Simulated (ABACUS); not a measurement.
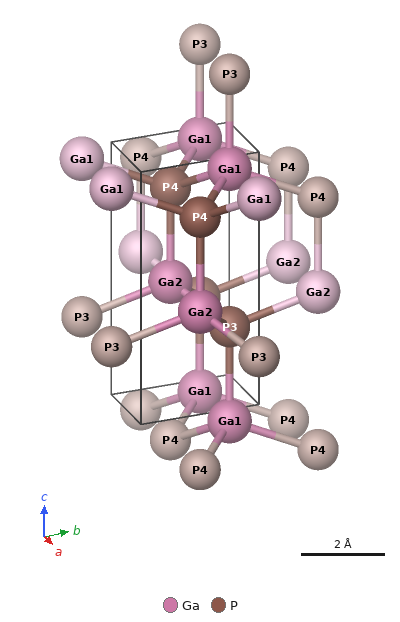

Figure 1. The structure (ball-and-stick view of the cell of the calculation, repeated 2 × 1 × 1, seen slightly off an axis; neighbours outside the cell are drawn fainter; atoms are numbered from 1 in the order of the input). Near neighbours in the crystal (not all of them lie inside the picture): Ga has 4 P at 2.31 to 2.32 Å; P has 4 Ga at 2.31 to 2.32 Å.

## GaP: single-point calculation at one volume of an equation of state (part 1 of 2)

- system: GaP (4 atoms in the cell)
- method: Kohn-Sham DFT of a periodic cell, PBE, SPMS ONCV 1.0 PBE, no spin polarisation (ABACUS 3.10.1)

The structure derives from a Materials Project entry. It belongs to a series of runs on one base structure; here: volume scaled by 0.94.

### Input
```
INPUT_PARAMETERS
suffix              GaP
calculation         scf
basis_type          lcao
pseudo_dir          ./
orbital_dir         ./
symmetry            1
dft_functional      pbe
ecutwfc             100
pseudo_rcut         10
nspin               1
nbands              22
ks_solver           genelpa
smearing_method     fd
smearing_sigma      0.00367493
scf_thr             1e-07
scf_nmax            100
mixing_type         broyden
mixing_beta         0.7
cal_force           1
cal_stress          1
out_mul             1
```

### File STRU
```
ATOMIC_SPECIES
Ga 69.7230 31_Ga_13_1.9_2.4_pbe_n_v1.0.upf
P 30.9738 15_P_5_1.8_1.9_pbe_n_v1.0.upf

NUMERICAL_ORBITAL
Ga_confined-atom_8au_1s1p1d.orb
P_confined-atom_7au_1s1p.orb

LATTICE_CONSTANT
1.8897261246

LATTICE_VECTORS
3.7632944529 0.0000000000 0.0000000000
-1.8816472265 3.2591085982 0.0000000000
0.0000000000 0.0000000000 6.2036529297

ATOMIC_POSITIONS
Direct

Ga
0.0
2
0.3333333333 0.6666666667 0.0000544900 1 1 1
0.6666666667 0.3333333333 0.5000544900 1 1 1

P
0.0
2
0.3333333333 0.6666666667 0.3739455100 1 1 1
0.6666666667 0.3333333333 0.8739455100 1 1 1
```

### File KPT
```
K_POINTS
0
Gamma
7 7 4 0 0 0
```

Launched with:
```bash
OMP_NUM_THREADS=1 mpirun -np 4 abacus > log
```

### Log
```
ABACUS v3.10.1

               Atomic-orbital Based Ab-initio Computation at UStc

 ------------------------------------------------------------------------------------

 READING GENERAL INFORMATION
                           global_out_dir = OUT.GaP/
                           global_in_card = INPUT
                               pseudo_dir = ./
                              orbital_dir = ./
                                    DSIZE = 4
                                    GSIZE = 1

 READING UNITCELL INFORMATION
                                    ntype = 2
                  lattice constant (Bohr) = 1.88973
              lattice constant (Angstrom) = 1

 READING ATOM TYPE 1
                               atom label = Ga
                      L=0, number of zeta = 1
                      L=1, number of zeta = 1
                      L=2, number of zeta = 1
             number of atom for this type = 2

 READING ATOM TYPE 2
                               atom label = P
                      L=0, number of zeta = 1
                      L=1, number of zeta = 1
             number of atom for this type = 2

                        TOTAL ATOM NUMBER = 4
DIRECT COORDINATES
    atom                   x                   y                   z     mag                  vx                  vy                  vz
taud_Ga1            0.3333333333        0.6666666667        0.0000544900  0.0000        0.0000000000        0.0000000000        0.0000000000
taud_Ga2            0.6666666667        0.3333333333        0.5000544900  0.0000        0.0000000000        0.0000000000        0.0000000000
taud_P1            0.3333333333        0.6666666667        0.3739455100  0.0000        0.0000000000        0.0000000000        0.0000000000
taud_P2            0.6666666667        0.3333333333        0.8739455100  0.0000        0.0000000000        0.0000000000        0.0000000000

                          Volume (Bohr^3) = 513.465
                             Volume (A^3) = 76.0876

 Lattice vectors: (Cartesian coordinate: in unit of a_0)
             +3.76329                  +0                  +0
             -1.88165            +3.25911                  +0
                   +0                  +0            +6.20365
 Reciprocal vectors: (Cartesian coordinate: in unit of 2 pi/a_0)
            +0.265725           +0.153416                  -0
                   -0           +0.306832                  -0
                   +0                  -0           +0.161195
 The esolver type has been set to : ksdft_lcao

                PAO radial cut off (Bohr) = 10

 Read in pseudopotential file is 31_Ga_13_1.9_2.4_pbe_n_v1.0.upf
                     pseudopotential type = NC
          exchange-correlation functional = PBE
                 nonlocal core correction = 1
                        valence electrons = 13
                                     lmax = 2
                           number of zeta = 3
                     number of projectors = 6
                           L of projector = 0
                           L of projector = 0
                           L of projector = 1
                           L of projector = 1
                           L of projector = 2
                           L of projector = 2
                PAO radial cut off (Bohr) = 10

 Read in pseudopotential file is 15_P_5_1.8_1.9_pbe_n_v1.0.upf
                     pseudopotential type = NC
          exchange-correlation functional = PBE
                 nonlocal core correction = 1
                        valence electrons = 5
                                     lmax = 2
                           number of zeta = 2
                     number of projectors = 6
                           L of projector = 0
                           L of projector = 0
                           L of projector = 1
                           L of projector = 1
                           L of projector = 2
                           L of projector = 2
     initial pseudo atomic orbital number = 26

 SETUP THE ELECTRONS NUMBER
            electron number of element Ga = 13
      total electron number of element Ga = 26
             electron number of element P = 5
       total electron number of element P = 10
            AUTOSET number of electrons:  = 36
                           occupied bands = 18
                                   NLOCAL = 26
                                   NBANDS = 22
                                   NBANDS = 22
                                   NLOCAL = 26

%%%%%%%%%%%%%%%%%%%%%%%%%%%%%%%%%%%%%%%%%%%%%%%%%%%%%%%%%%%%%%%%%%%%%%%%%%%%%%%%%%%%%%%%%%%%%%%%%%%%%%%%%%
 Warning: the number of valence electrons in pseudopotential > 3 for Ga: [Ar] 3d10 4s2 4p1
 Pseudopotentials with additional electrons can yield (more) accurate outcomes, but may be less efficient.
 If you're confident that your chosen pseudopotential is appropriate, you can safely ignore this warning.
%%%%%%%%%%%%%%%%%%%%%%%%%%%%%%%%%%%%%%%%%%%%%%%%%%%%%%%%%%%%%%%%%%%%%%%%%%%%%%%%%%%%%%%%%%%%%%%%%%%%%%%%%%

 SETUP THE PLANE WAVE BASIS
 energy cutoff for charge/potential (unit:Ry) = 400
            fft grid for charge/potential = [ 45, 45, 75 ]
                        fft grid division = [ 5, 5, 5 ]
        big fft grid for charge/potential = [ 9, 9, 15 ]
                                     nbxx = 324
                                     nrxx = 40500

 SETUP PLANE WAVES FOR CHARGE/POTENTIAL
                    number of plane waves = 69459
                         number of sticks = 1393

 PARALLEL PW FOR CHARGE/POTENTIAL
     PROC   COLUMNS(POT)             PW
        1            348          17364
        2            349          17369
        3            348          17362
        4            348          17364
 --------------- sum -------------------
        4           1393          69459
                            number of |g| = 2901
                                  max |g| = 36.171
                                  min |g| = 0

----------- Double Check Mixing Parameters Begin ------------
mixing_type: broyden
mixing_beta: 0.7
mixing_gg0: 1
mixing_gg0_min: 0.1
mixing_ndim: 8
----------- Double Check Mixing Parameters End ------------

 LATTICE VECTORS: (CARTESIAN COORDINATE: IN UNIT OF A0)
             +3.76329                  +0                  +0
             -1.88165            +3.25911                  +0
                   +0                  +0            +6.20365
                       right hand lattice = 1
                                   NORM_A = 3.76329
                                   NORM_B = 3.76329
                                   NORM_C = 6.20365
                           ALPHA (DEGREE) = 90
                           BETA  (DEGREE) = 90
                           GAMMA (DEGREE) = 120

 The lattice vectors have been changed (STRU_SIMPLE.cif)

(for optimal symmetric configuration:)
                             BRAVAIS TYPE = 4
                     BRAVAIS LATTICE NAME = 04. Hexagonal cell
                                    ibrav = 4
                                    IBRAV = 4
                                  BRAVAIS = HEXAGONAL CELL
                       LATTICE CONSTANT A = 3.76329
                                C/A RATIO = 1.64846
Original cell was already a primitive cell.
                        ROTATION MATRICES = 24
              PURE POINT GROUP OPERATIONS = 6
                   SPACE GROUP OPERATIONS = 12
                                       C2 = 0
                                       C3 = 2
                                       C4 = 0
                                       C6 = 0
                                       S1 = 3
                                       S3 = 0
                                       S4 = 0
                                       S6 = 0
                              POINT GROUP = C_3v
                                       C2 = 1
                                       C3 = 2
                                       C4 = 0
                                       C6 = 2
                                       S1 = 6
                                       S3 = 0
                                       S4 = 0
                                       S6 = 0
               POINT GROUP IN SPACE GROUP = C_6v

 SETUP K-POINTS
                                    nspin = 1
                   Input type of k points = Monkhorst-Pack(Gamma)
                                   nkstot = 196
                       right hand lattice = 1
(for reciprocal lattice: )
                             BRAVAIS TYPE = 4
                     BRAVAIS LATTICE NAME = 04. Hexagonal cell
                                    ibrav = 4
                       right hand lattice = 1
(for k-lattice: )
                             BRAVAIS TYPE = 4
                     BRAVAIS LATTICE NAME = 04. Hexagonal cell
                                    ibrav = 4
                       right hand lattice = 1
                        ROTATION MATRICES = 24
                               nkstot_ibz = 24
K-POINTS REDUCTION ACCORDING TO SYMMETRY
     IBZ    DIRECT_X    DIRECT_Y    DIRECT_Z  WEIGHT  ibz2bz
       1  0.00000000  0.00000000  0.00000000  0.0051       0
       2 -0.14285714  0.14285714  0.00000000  0.0306       1
       3 -0.28571429  0.28571429  0.00000000  0.0306       2
       4 -0.42857143  0.42857143  0.00000000  0.0306       3
       5 -0.14285714  0.28571429  0.00000000  0.0306       8
       6 -0.28571429  0.42857143  0.00000000  0.0612       9
       7  0.42857143  0.42857143  0.00000000  0.0306      10
       8  0.42857143  0.28571429  0.00000000  0.0306      16
       9  0.00000000  0.00000000  0.25000000  0.0102      49
      10 -0.14285714  0.14285714  0.25000000  0.0612      50
      11 -0.28571429  0.28571429  0.25000000  0.0612      51
      12 -0.42857143  0.42857143  0.25000000  0.0612      52
      13 -0.14285714  0.28571429  0.25000000  0.0612      57
      14 -0.28571429  0.42857143  0.25000000  0.1224      58
      15  0.42857143  0.42857143  0.25000000  0.0612      59
      16  0.42857143  0.28571429  0.25000000  0.0612      65
      17  0.00000000  0.00000000  0.50000000  0.0051      98
      18 -0.14285714  0.14285714  0.50000000  0.0306      99
      19 -0.28571429  0.28571429  0.50000000  0.0306     100
      20 -0.42857143  0.42857143  0.50000000  0.0306     101
      21 -0.14285714  0.28571429  0.50000000  0.0306     106
      22 -0.28571429  0.42857143  0.50000000  0.0612     107
      23  0.42857143  0.42857143  0.50000000  0.0306     108
      24  0.42857143  0.28571429  0.50000000  0.0306     114

                               nkstot now = 24
[... K-POINTS DIRECT COORDINATES: 24 rows ...]

           k-point number in this process = 24
       minimum distributed K point number = 24
[... stars of the k points ...]

[... K-POINTS CARTESIAN COORDINATES: 24 rows ...]

[... K-POINTS DIRECT COORDINATES: 24 rows ...]

 SETUP PLANE WAVES FOR WAVE FUNCTIONS
     energy cutoff for wavefunc (unit:Ry) = 100
              fft grid for wave functions = [ 45, 45, 75 ]
                    number of plane waves = 10937
                         number of sticks = 421

 PARALLEL PW FOR WAVE FUNCTIONS
     PROC   COLUMNS(POT)             PW
        1            106           2734
        2            106           2734
        3            106           2734
        4            103           2735
 --------------- sum -------------------
        4            421          10937

 SET NONLOCAL PSEUDOPOTENTIAL PROJECTORS
 SET NONLOCAL PSEUDOPOTENTIAL PROJECTORS
 max number of nonlocal projetors among all species is 6

 -------------------------------------------
 SELF-CONSISTENT
 -------------------------------------------

 SETUP SEARCHING RADIUS FOR PROGRAM TO SEARCH ADJACENT ATOMS
                  longest orb rcut (Bohr) = 8
   longest nonlocal projector rcut (Bohr) = 2.42
                     search radius (Bohr) = 20.8
              searching radius is (Bohr)) = 20.8
         searching radius unit is (Bohr)) = 1.89
                         PeriodicBoundary = 1
                        Radius(unit:lat0) = 11
                                   glayer = [ 5, 5, 3 ]
                             glayer_minus = [ 4, 4, 2 ]

Find the coordinate range of the input atom(unit:lat0).
                                  min_tau = [ -22.6, -12, -12.4 ]
                                  max_tau = [ 24.5, 15.2, 17.8 ]
                                BoxNumber = [ 9, 9, 5 ]

 SETUP EXTENDED REAL SPACE GRID FOR GRID INTEGRATION
                          real space grid = [ 45, 45, 75 ]
                 big cell numbers in grid = [ 9, 9, 15 ]
             meshcell numbers in big cell = [ 5, 5, 5 ]
                        extended fft grid = [ 12, 12, 11 ]
                dimension of extened grid = [ 34, 34, 38 ]
                            UnitCellTotal = 75
              Atom number in sub-FFT-grid = 4
    Local orbitals number in sub-FFT-grid = 26
                                ParaV.nnr = 7209
                                 init_chg = atomic

 LCAO ALGORITHM --------------- ION=   1  ELEC=   1--------------------------------

 Density error is 0.0523318937675
----------------------------------------------------------
     Energy           Rydberg                 eV
----------------------------------------------------------
 E_KohnSham     -322.8699478471      -4392.8710036829
 E_Harris       -325.3321523621      -4426.3710147281
 E_Fermi        0.7526588944         10.2404496145
----------------------------------------------------------

 LCAO ALGORITHM --------------- ION=   1  ELEC=   2--------------------------------

 Density error is 0.0111034553036
----------------------------------------------------------
     Energy           Rydberg                 eV
----------------------------------------------------------
 E_KohnSham     -322.8884891371      -4393.1232708757
 E_Harris       -322.8998614988      -4393.2779997944
 E_Fermi        0.7373517163         10.0321847715
----------------------------------------------------------

 LCAO ALGORITHM --------------- ION=   1  ELEC=   3--------------------------------

 Density error is 0.00373776070976
----------------------------------------------------------
     Energy           Rydberg                 eV
----------------------------------------------------------
 E_KohnSham     -322.8887419734      -4393.1267108897
 E_Harris       -322.9776480162      -4394.3363396588
 E_Fermi        0.7358121750         10.0112382373
```
